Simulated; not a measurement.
# Optical spectrum of ZrSeS (model structure), level by level

Settings are changed, step by step, from a base run on ZrSeS (model structure). The cell was made here by substitution or stacking, whether or not such a phase is known.

Calculated with an electronic-structure code; DFT, PBE, plane-wave PAW, default files, scalar-relativistic, independent-particle optical response without local fields.

**1. Starting point**

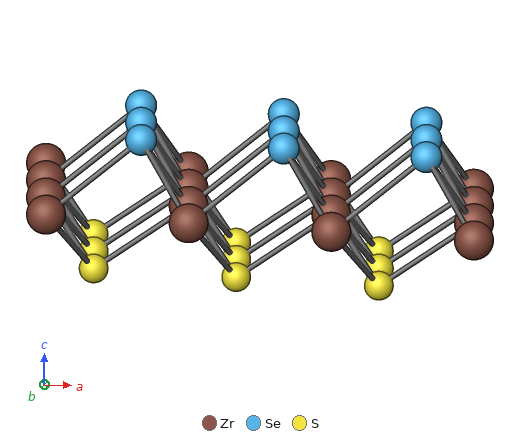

The cell as given, nearly edge on (zirconium brown, selenium blue, sulfur yellow). 3×3×1 cells are drawn. Some periodic images of atoms are drawn too.

The cell holds 3 atoms: 1 Zr, 1 Se and 1 S. Cell: a = 3.611 Å, b = 3.611 Å, c = 29.845 Å, α = 90.0°, β = 90.0°, γ = 120.0°. All Ti replaced by Zr in a single layer of TiSeS. Vacuum lies along c. The height across the vacuum is the one that the program set for its solve, not the one typed.

**2. Relaxation**

The structure was built or cut out here, so it is relaxed before any spectrum is computed.

This step: DFT, PBE, plane-wave PAW, default files, scalar-relativistic, relaxation.

Input file input.yaml:

```yaml
crystal:
  lattice:
    - [3.61058387, 0.0, 0.0]
    - [-1.80529194, 3.12685736, 0.0]
    - [0.0, 0.0, 18.92030911]
  atoms:
    - { symbol: Zr, position: [0.0, 0.0, 0.49288607] }
    - { symbol: Se, position: [0.66666667, 0.33333333, 0.57988003] }
    - { symbol: S, position: [0.33333333, 0.66666667, 0.42011997] }
  periodic: [true, true, false]
kpoints:
  mp_grid: { grid: [9, 9, 1] }
scf:
  occupations: { method: fermi_dirac, width: 0.05 }
hamiltonian:
  xc: pbe
  pseudopotentials: { kind: paw }
output:
  forces: true
  stress: true
relax:
  f_tol: 0.02
  max_steps: 50
  cell: {}
```

The run is started by

```
$ dft run input.yaml --threads 4 --pin off --max-ram 8192MiB --backend cpu --events-out ev --progress --plain --runs-dir out
```

Numbers of over 12 decimals in the logs are rounded to 6 here.

Log:

```text
[...]
F+E_penalty+E_count = -10559.35881468 eV   max|allowed force component| = 4.915e-3 eV/Å   (the final SCF, on the basis selected at the relaxed cell)
  cell:  # Å, volume = 361.8170 Å³
    - [3.741453, 2.9913847288998984e-9, 0]
    - [-1.870727, 3.240194, 0]
    - [0, 0, 29.845419]
  atoms:
    - { symbol: Zr, position: [-2.1015503545676866e-19, -1.0507751772838568e-19, 0.312660] }
    - { symbol: Se, position: [0.666667, 0.333333, 0.367571] }
    - { symbol: S, position: [0.333333, 0.666667, 0.266174] }
[key lines of the parts left out:]
SCF converged after 9 iterations
Free energy (F): -10559.358815 eV
Fermi energy:    -5.518600 eV
P = ½ c Tr σ = 0.0098 N/m
```

It took 15 s on 4 threads of Intel Xeon Platinum 8259CL at 2.50GHz (Skylake/Cascade Lake), shared host; peak memory 0.69 GiB.

With the open boundary the program solves in a cell lengthened to 29.8 Å along the normal; volumes below are of that cell.

Step by step:

```tsv
step	energy less that of the first step (eV)	largest force component (eV/Å)	volume (Å³)
1	0.0000	0.8399	336.95
2	-0.0784	0.8705	359.49
3	-0.1256	0.0802	366.43
4	-0.1286	0.0273	362.33
5	-0.1286	0.0048	361.82
6*	-0.1293	0.0049	361.82
```

Relaxation steps marked * repeat the geometry before them on a plane-wave basis chosen anew for their cell, so energy and pressure can jump there.

The run keeps the 6 symmetry operations that it works with, so distortions that break them were not tested.

```tsv
cell as run	before	after	change
a (Å)	3.611	3.741	+3.6 %
b (Å)	3.611	3.741	+3.6 %
```

Final coordinates:

```
Zr Se S
1.0
     3.74145    0.00000    0.00000
    -1.87073    3.24019    0.00000
     0.00000    0.00000   29.84542
Zr Se S
1 1 1
Direct
  0.00000 0.00000 0.31266
  0.66667 0.33333 0.36757
  0.33333 0.66667 0.26617
```

The relaxation ends with a largest force component of 0.0049 eV/Å.

**3. Spectrum**

With the density converged, the vertical transitions are summed over the zone.

This step: DFT, PBE, plane-wave PAW, default files, scalar-relativistic, independent-particle optical response without local fields.

Input file input.yaml:

```yaml
crystal:
  lattice:
    - [3.7414533623, 3.0e-09, 0.0]
    - [-1.8707266837, 3.2401936573, 0.0]
    - [0.0, 0.0, 29.8454194373]
  atoms:
    - { symbol: Zr, position: [0.0, 0.0, 0.3126602283] }
    - { symbol: Se, position: [0.6666666667, 0.3333333333, 0.367571236] }
    - { symbol: S, position: [0.3333333333, 0.6666666667, 0.2661739287] }
  periodic: [true, true, false]
kpoints:
  mp_grid: { grid: [8, 8, 1] }
scf:
  occupations: { method: fixed }
hamiltonian:
  xc: pbe
  pseudopotentials: { kind: paw }
output:
  optics:
    e_range: [0, 15]
    de: 0.05
    sigma: 0.1
    nscf_kmesh: { grid: [15, 15, 1] }
    bands: { spectra_wanted_up_to: 15 }
```

Log:

```text
[...]
Crystal: 3 atoms, lattice volume = 361.817 Å³
Basis set: ecut = 420 eV, 7131 PW (Γ)
Bands: 21, of which v1, the nominal top of the filled ones, is band 17 counted from 1 (16 counted from 0)
[...]
k-points: 10 of 64 (time reversal used)
[...]
SCF 1 converged in 13 iterations: F = -10559.357337 eV  dr2 = 4.01e-13
[...]
SCF converged after 13 iterations
Free energy (F): -10559.357337 eV
[...]
Fermi energy:    -5.866448 eV
[...]
(head of the table of spectra)
# eps_inf(xx yy zz) = 3.724133 3.724133 2.297885
# eps_inf_bands = all
# eps_inf_summed_bands(xx yy zz) = 3.717582 3.717582 2.291483
# eps_inf_completed(xx yy zz) = 3.724133 3.724133 2.297885
# k_sum = mesh_cells
# eps2_relative_error = 0.0005
# eps_inf_relative_error = 0.0040
# f_sum_n_eff(xx yy zz) = 20.925865 20.925865 20.947014 of n_electrons = 34.000000
# f_sum_n_eff_momentum_only(xx yy zz) = 21.748553 21.748553 21.791016
# n_bands = 78
# n_bands_set_by = photon_energy
# valid_up_to_ev = 21.222286
# evaluated_top_ev = 72.800000
# all_electron_strengths = true
# band_completion = completed
# lanczos_steps = 5
# wanted_up_to_ev = 15.000000
# change_inside_cells = 0.0001 (estimated)
```

Elapsed: 49 s, on 4 threads; peak memory 1.6 GiB.

This step gave:

| Quantity | Value |
| --- | --- |
| static polarisability along x | 6.470 Å |
| onset (0.5 % absorbance, or the direct gap if higher) | 1.259 eV |
| strongest absorbance peak | 1.940 eV |
| peak absorbance | 18.85 % |
| least direct gap on the mesh | 1.259 eV |
| bands summed | 78 |
| spectra valid up to | 21.22 eV |
| program's estimate of the k-sum error in Im epsilon | 0.05 % |
| electrons in the f-sum | 20.93 |

The absorbance of the free sheet, E ∥ x or y has structure finer than the step of the table below, so its rows give means over 0.5 eV, whole bins alone (the curve runs from 0 to 15 eV). Peaks (eV: height): 1.95: 18.8, 4.00: 8.95, 5.40: 17.8, 7.30: 9.12, 8.65: 12.6, 12.25: 10.9.

Table of absorbance of the free sheet, E ∥ x or y by photon energy; means over each step:

```tsv
photon energy (eV)	absorbance of the free sheet, E ∥ x or y (%)
0.5	0
1.0	0.169
1.5	4.49
2.0	14.4
2.5	5.42
3.0	2.81
3.5	4.23
4.0	8.20
4.5	10.2
5.0	14.8
5.5	16.2
6.0	13.7
6.5	8.18
7.0	6.65
7.5	8.13
8.0	7.39
8.5	9.17
9.0	9.38
9.5	8.61
10.0	9.01
10.5	7.61
11.0	7.43
11.5	8.48
12.0	8.34
12.5	8.70
13.0	8.22
13.5	5.72
14.0	5.09
14.5	5.74
```

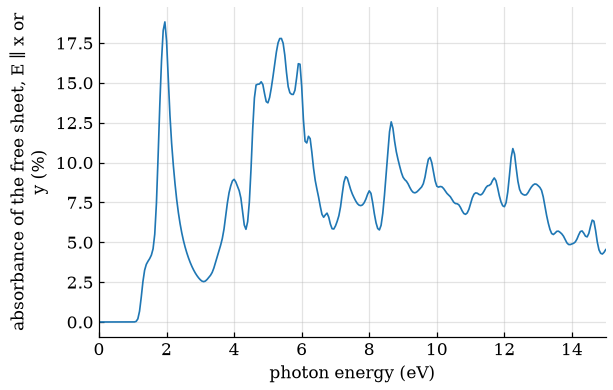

Absorbance of the free sheet, E ∥ x or y against photon energy.

**4. Functional PBEsol**

The cell stays as it is, so only the potential changes with the functional.

This step: DFT, PBEsol, plane-wave PAW, default files, scalar-relativistic, independent-particle optical response without local fields.

Edit input.yaml of step 3 so:

```diff
@@ -15,3 +15,3 @@
 hamiltonian:
-  xc: pbe
+  xc: pbesol
   pseudopotentials: { kind: paw }
```

Log:

```text
[...]
Crystal: 3 atoms, lattice volume = 361.817 Å³
Basis set: ecut = 420 eV, 7131 PW (Γ)
Bands: 21, of which v1, the nominal top of the filled ones, is band 17 counted from 1 (16 counted from 0)
[...]
k-points: 10 of 64 (time reversal used)
[...]
SCF 1 converged in 13 iterations: F = -10442.046097 eV  dr2 = 1.51e-12
[...]
SCF converged after 13 iterations
Free energy (F): -10442.046097 eV
[...]
Fermi energy:    -5.884568 eV
[...]
(head of the table of spectra)
# eps_inf(xx yy zz) = 3.854623 3.854623 2.312233
# eps_inf_bands = all
# eps_inf_summed_bands(xx yy zz) = 3.848094 3.848094 2.305860
# eps_inf_completed(xx yy zz) = 3.854623 3.854623 2.312233
# k_sum = mesh_cells
# eps2_relative_error = 0.0005
# eps_inf_relative_error = 0.0040
# f_sum_n_eff(xx yy zz) = 20.934993 20.934993 20.958868 of n_electrons = 34.000000
# f_sum_n_eff_momentum_only(xx yy zz) = 21.778063 21.778063 21.822800
# n_bands = 78
# n_bands_set_by = photon_energy
# valid_up_to_ev = 21.231895
# evaluated_top_ev = 72.750000
# all_electron_strengths = true
# band_completion = completed
# lanczos_steps = 5
# wanted_up_to_ev = 15.000000
# change_inside_cells = 0.0001 (estimated)
```

Wall time 45 s (4 threads); peak memory 1.5 GiB.

This step gave:

| Item | Value |
| --- | --- |
| static polarisability along x | 6.780 Å |
| onset (0.5 % absorbance, or the direct gap if higher) | 1.213 eV |
| strongest absorbance peak | 1.898 eV |
| peak absorbance | 19.10 % |
| least direct gap on the mesh | 1.213 eV |
| spectra valid up to | 21.23 eV |

The absorbance of the free sheet has structure finer than the step of the table below, so its rows give means over 0.5 eV, whole bins alone (the curve runs from 0 to 15 eV). Peaks (eV: height): base run 1.95: 18.8, 4.00: 8.95, 5.40: 17.8, 7.30: 9.12, 8.65: 12.6, 12.25: 10.9; functional PBEsol 1.90: 19.1, 3.95: 9.20, 5.35: 17.8, 7.35: 9.75, 8.65: 13.5, 12.20: 10.2.

The runs together. Table of absorbance of the free sheet by photon energy; means over each step:

```tsv
photon energy (eV)	base run (%)	functional PBEsol (%)
0.5	0	0
1.0	0.169	0.355
1.5	4.49	5.45
2.0	14.4	14.3
2.5	5.42	5.08
3.0	2.81	2.79
3.5	4.23	4.53
4.0	8.20	8.29
4.5	10.2	10.4
5.0	14.8	14.7
5.5	16.2	16.2
6.0	13.7	13.7
6.5	8.18	8.36
7.0	6.65	6.81
7.5	8.13	8.50
8.0	7.39	7.58
8.5	9.17	9.71
9.0	9.38	9.22
9.5	8.61	8.72
10.0	9.01	8.72
10.5	7.61	7.26
11.0	7.43	7.42
11.5	8.48	8.55
12.0	8.34	8.29
12.5	8.70	8.21
13.0	8.22	8.03
13.5	5.72	5.51
14.0	5.09	5.07
14.5	5.74	5.66
```

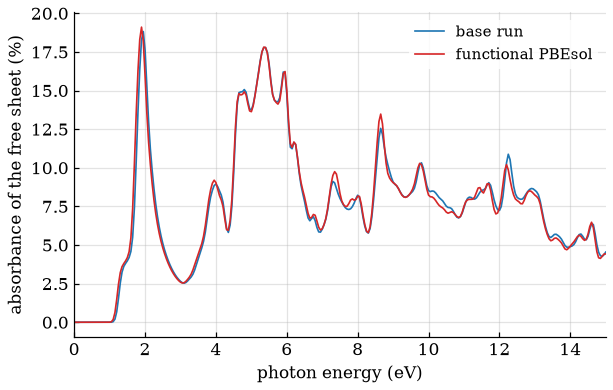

Absorbance of the free sheet against photon energy.

The static polarisability goes from 6.47 to 6.78 Å, the least direct gap goes from 1.26 to 1.21 eV, the onset goes from 1.26 to 1.21 eV and the strongest peak goes from 1.94 to 1.90 eV, at about the same cost.

**5. What came out**

* static polarisability along x: 6.47 Å
* onset (0.5 % absorbance, or the direct gap if higher): 1.26 eV
* strongest absorbance peak: 1.94 eV
* peak absorbance: 18.9 %

**Reading.** The static polarisability moves in “functional PBEsol” (+5 %). Lines 0.1 eV wide carry a tail of absorption under the direct gap, past the threshold already at 1.18 eV. Excitons and phonon-assisted transitions are missing, and so are local fields; PBE gaps are as a rule too small, which pulls the onset down and the polarisability up. In the base run ε includes the program's bounded estimate of what the bands above those summed add. In the base run the cell is 29.8 Å high, and the in-plane polarisability is (ε − 1) times that height over 4π; a run in another cell uses its own height.

[Logs are printed without paths, hosts, clocks, repeated set-up lines and the standing remarks that a program may print on its own settings, such as how far it seeks lower states.]

[Hosts, paths, dates, database ids (printed as entryN), source tags and the programs' standing remarks are cut or masked in the printed files.]
